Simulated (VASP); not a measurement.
System: ZnSe, space group P4/nmm (No. 129), 4 atoms in the cell; a = 4.108 Å, c = 6.070 Å (tetragonal axes). Starting point: PBE, VASP PAW PBE potentials, release 64 (Se_GW, Zn_GW), no spin polarisation, no spin-orbit coupling, 4×4×2 k mesh, 450 eV cutoff, Gaussian smearing of 0.01 eV (VASP 6.6.1). Many-body step: G0W0 with GW iterations 1, cutoff of the response function 100 eV, frequency points 50 and empty bands 232.

In PBE the smallest gap over these k points is 1.94 eV, with direct gaps of 1.94 eV at Γ, 2.30 eV at Z and 3.39 eV at R.

**What does G0W0 give?**

Over the k points that were corrected, the smallest gap goes from 1.94 eV in PBE (direct at Γ) to 3.00 eV in G0W0 (direct at Γ), a change of +1.06 eV (+54 %). Counted from the valence top, the lowest empty level moves by +1.06 eV at Γ, +1.36 eV at Z and +1.18 eV at R; over the 12 points that were corrected the shifts run from +0.82 to +1.36 eV: a spread of 0.54 eV on a mean of 1.19 eV, so one scissor shift doesn't describe them. The top filled level also moves against the valence top, by −0.09 eV at (0.50, 0.25, 0.00). Down to 3.1 eV under the top, the filled levels drop by about 0.03 eV more for each eV of depth, so the valence band is stretched by about 3 %.

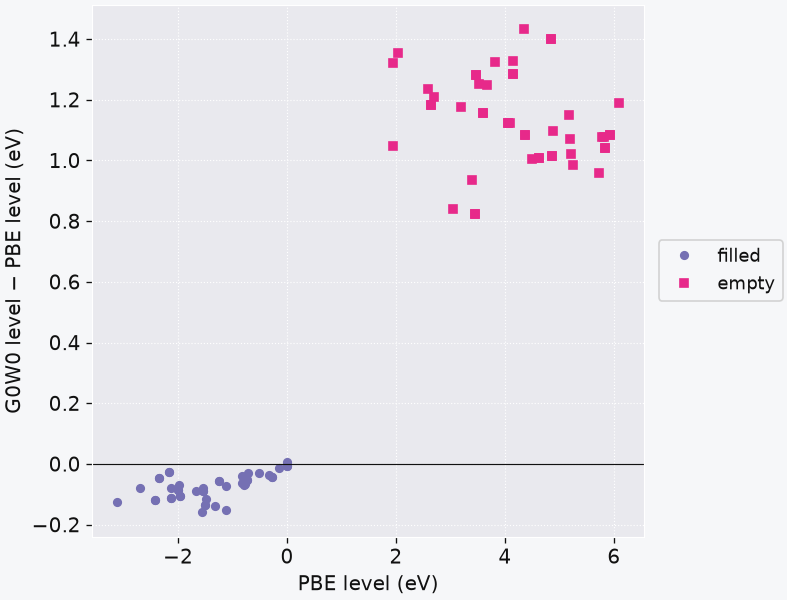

Change of each level from PBE to G0W0 against its PBE energy, both sets counted from their own valence top.

```
k point  PBE direct gap (eV)  G0W0 direct gap (eV)
      Γ                 1.94                  3.00
      Z                 2.30                  3.70
      R                 3.39                  4.62
```

The k mesh is coarse (spacing up to 0.52 Å⁻¹), so the values aren't converged. Bands, screening cutoff and mesh are small and nothing is extrapolated, so the quasiparticle values aren't converged. Spin-orbit coupling is left out, which matters for Se. The usual form of ZnSe is zincblende. The cell was derived from a database entry in an earlier step, so it needn't be the measured one.

The VASP run behind this (4 atoms in its input) took 7.4 min of wall time on one MPI rank of Intel Xeon 6975P-C (Granite Rapids). The command was `mpirun -np 1 vasp_std > vasp.out`. The host was shared, so the time is rough.
